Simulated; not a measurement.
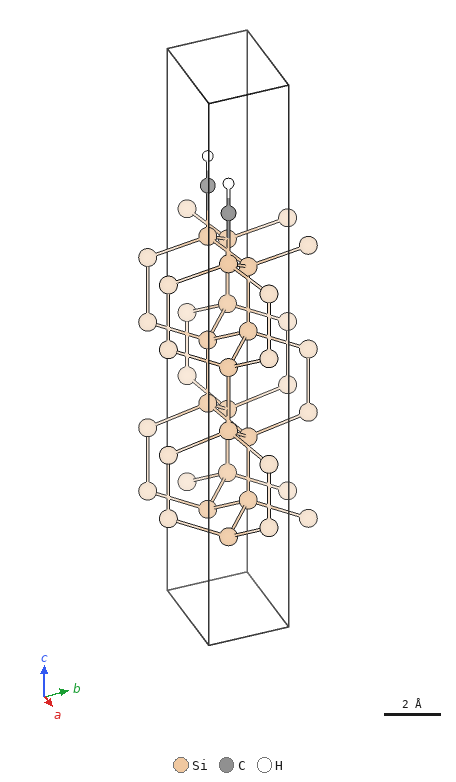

The structure as given in the input (ball-and-stick view of the 2 × 1 repeat of the cell, with the vacuum cut short, seen slightly off an axis; neighbours outside the cell are drawn fainter). An atom can appear more than once, as a periodic image. Near neighbours in the periodic cell (some may lie outside the picture): Si has 3 Si at 2.33 Å; Si has 4 Si at 2.29 to 2.40 Å; Si has 1 C at 1.88 Å and 3 Si at 2.29 Å; C has 1 H at 1.10 Å and 1 Si at 1.88 Å; H has 1 C at 1.10 Å.

**Geometry relaxation of CHSi8 (part 1 of 4)**

The run: geometry relaxation of CHSi8 (slab, 10 atoms in the cell). Method and program: DFT LDA, scalar-relativistic, plane waves, PAW, PAW set soft_1, spin-polarised.

The structure derives from a Materials Project entry. The input holds or restrains some coordinates. Forces given for the steps count only the free coordinates.

**Output**
```
Warning: [file] the record states the generating functional pbe (its physics header spells it `PBE`), which answers neither for hamiltonian.xc's functional nor for the lda family's — results may be inconsistent (PPs are generated against a specific XC)
Warning: [file] the record states the generating functional pbe (its physics header spells it `PBE`), which answers neither for hamiltonian.xc's functional nor for the lda family's — results may be inconsistent (PPs are generated against a specific XC)
Warning: [file] the record states the generating functional pbe (its physics header spells it `PBE`), which answers neither for hamiltonian.xc's functional nor for the lda family's — results may be inconsistent (PPs are generated against a specific XC)
Engine: dft, x86_64-unknown-linux-gnu
Pseudopotentials: kind: paw
Pseudopotential: Si, paw, valence charge 4, recommended cutoff 420 eV (normal), [file]
Pseudopotential: C, paw, valence charge 4, recommended cutoff 420 eV (normal), [file]
Pseudopotential: H, paw, valence charge 1, recommended cutoff 420 eV (normal), [file]
Functional definition: SPW92
  exchange = slater_x
  correlation = pw_c
Crystal: 10 atoms, lattice volume = 334.635 Å³
Basis set: ecut = 420 eV, 6545 PW (Γ)
Bands: 29, of which v1, the nominal top of the filled ones, is band 19 counted from 1 (18 counted from 0)
Symmetry: 6 space group operations
k-points: 12 of 81 (time reversal used)
Non-local potential: Si, projectors of the file, l = 0: 2, l = 1: 2, l = 2: 1
Non-local potential: C, projectors of the file, l = 0: 2, l = 1: 2, l = 2: 1
Non-local potential: H, projectors of the file, l = 0: 2, l = 1: 1
PAW form: soft (Blöchl's): semilocal exchange-correlation on the pseudo side does not see the compensation charge
PAW frozen core: Si, regenerated for the run's functional, and the local potential with it (the file was generated under x = pbe(κ = 0.804, μ = 0.2195149727645171), c = pbe(β = 0.06672455060314922))
PAW frozen core: C, regenerated for the run's functional, and the local potential with it (the file was generated under x = pbe(κ = 0.804, μ = 0.2195149727645171), c = pbe(β = 0.06672455060314922))
PAW one-centre angular grid: Si, 110 points (default); XC on 64 Gauss nodes
PAW one-centre angular grid: C, 110 points (default); XC on 64 Gauss nodes
PAW one-centre angular grid: H, 110 points (default); XC on 64 Gauss nodes
Initial density: superposition of atomic densities (neutral atoms: chi_scale 0, normalization atom)
Starting moments: Σ|m| = 1 μB on 1 of 10 sites
Initial wavefunctions: pseudopotential atomic-orbital guess
Functional: x = slater, c = lda
```

Run time: the LDA relaxation behind this (10 atoms in its input) took 7 min on one thread of Intel Xeon Platinum 8175M (Skylake/Cascade Lake), with a peak memory of 0.79 GiB. Command: `dft run input.yaml --threads 1 --pin off --max-ram 3072MiB --backend cpu --events-out ev --progress --plain --runs-dir out`. The host was shared with other jobs. The program was a development build.
